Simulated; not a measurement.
# Neighbours in Ni₂SiO₄, shell by shell

Ni₂SiO₄ in the cubic space group Fd3̄m; a = 8.081 Å. The picture shows the structure after relaxing cell and atoms with PBE with D3(BJ) dispersion.

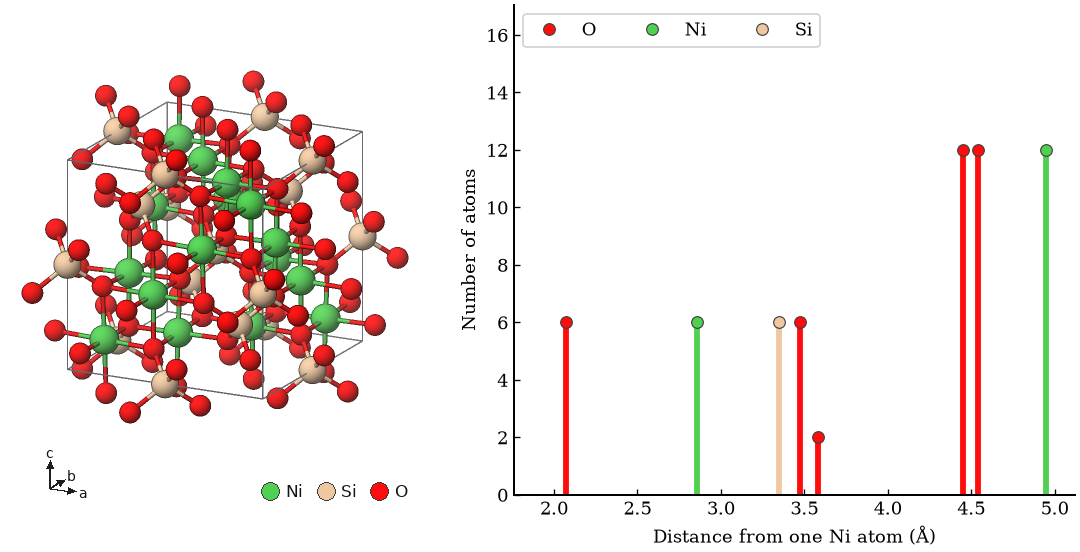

Counting outward from one Ni, the atoms come in shells: 6 O at 2.07 Å, 6 Ni at 2.86 Å, 6 Si at 3.35 Å and 6 O at 3.47 Å. These are the distances at which a pair distribution function of the crystal peaks. The nearest other Ni atoms lie 2.86 Å away, 1.38 times as far as the first shell.

```
distance (Å)  element  atoms
       2.070        O      6
       2.857       Ni      6
       3.350       Si      6
       3.472        O      6
       3.583        O      2
       4.452        O     12
       4.540        O     12
       4.948       Ni     12
```

The run (cell relaxation, PBE+D3(BJ), spin-polarised, SiNi2O4, 14 atoms, k-mesh 4×4×4, cutoff 420 eV) took 26 s on 4 threads of Arm Neoverse V1, shared host.
